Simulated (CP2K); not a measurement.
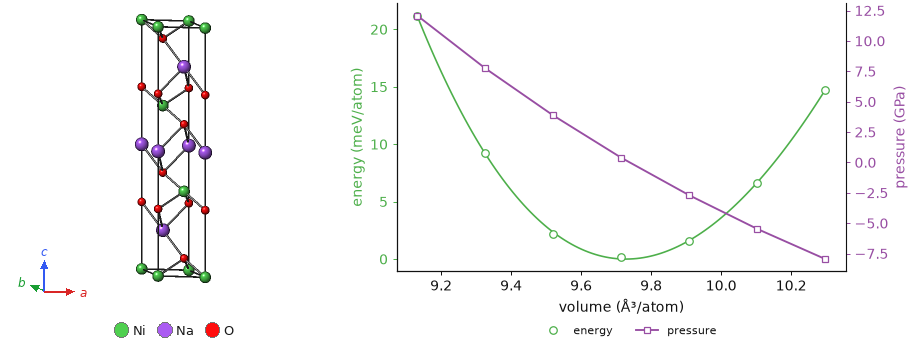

The figure shows the energy and pressure against volume for NaNiO₂, space group R-3m (No. 166). The conventional cell is drawn beside the plot.

The given structure:
```cif
data_structure
_symmetry_space_group_name_H-M 'P 1'
_symmetry_Int_Tables_number 1
_cell_length_a 5.4452
_cell_length_b 5.4452
_cell_length_c 5.4452
_cell_angle_alpha 31.381
_cell_angle_beta 31.381
_cell_angle_gamma 31.381
_cell_volume 38.86
loop_
_atom_site_label
_atom_site_type_symbol
_atom_site_fract_x
_atom_site_fract_y
_atom_site_fract_z
_atom_site_occupancy
Ni1 Ni 0.00000 0.00000 0.00000 1
Na1 Na 0.50000 0.50000 0.50000 1
O1 O 0.73103 0.73103 0.73103 1
O2 O 0.26897 0.26897 0.26897 1
```

Calculation (CP2K 2026.2): DFT in Gaussian orbitals with a plane-wave density, collinear spins; energies at scaled volumes of the given cell, shape and fractions fixed, counted from the fit's minimum, third-order Birch-Murnaghan fit. Level: PBEsol, collinear spin.

```csv
setting,value
k mesh,10×10×10
occupations,Fermi–Dirac
smearing width,0.05 eV
potentials,GTH PBE with UZH TZVP basis (short range sets on d metals)
density cutoff,18370 eV
program settings,"ngrids 4, basis sets Ni TZVP-MOLOPT-SR-GTH-q18, basis sets Na TZVP-MOLOPT-PBE-GTH-q9, basis sets O TZVP-MOLOPT-PBE-GTH-q6, cutoff ry 1350 Ry"
```

**What equilibrium volume and bulk modulus follow from the curve?**

A third-order Birch–Murnaghan fit gives V0 = 9.73 Å³/atom, B0 = 161 GPa and B′ = 5.8.

**What does the pressure do across the range?**

It falls from 12.09 GPa at volume 9.13 Å³/atom to −7.95 GPa at 10.30 Å³/atom, and changes sign near 9.74 Å³/atom.

Limits of the calculation: shape and atomic fractions are frozen while scaling, which makes layered, chain and framework solids too stiff.

Run time: the PBEsol equation of state behind this (4 atoms in its input) took 31 min of wall time on 3 threads of Arm Neoverse V2. The host was shared with other jobs.
